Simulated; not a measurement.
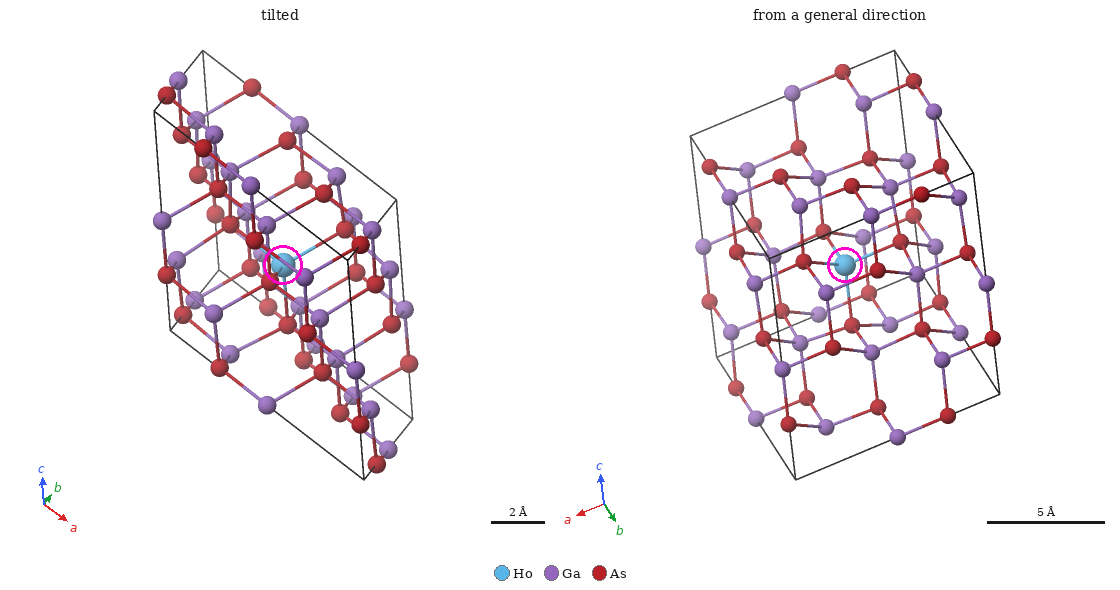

We look at a ball-and-stick model of the crystal slightly off an axis and from a general direction. The parallelepiped is the supercell. The host is GaAs, in a cell of 32 sites, and the cell is neutral. A ring marks the defect's site.

Question: Name the defect and give its surroundings.

Answer: Holmium on a gallium site (a substitutional impurity). It is bonded to four As in a tetrahedral arrangement at about 2.7 Å.

The atoms were relaxed in the host's cell with DFT PBE+U, scalar-relativistic, plane waves, PAW.

Timing: the PBE+U relaxation behind this needed 2.6 min of wall time on 8 threads of Intel Xeon 6975P-C (Granite Rapids). Shared machine; development build.
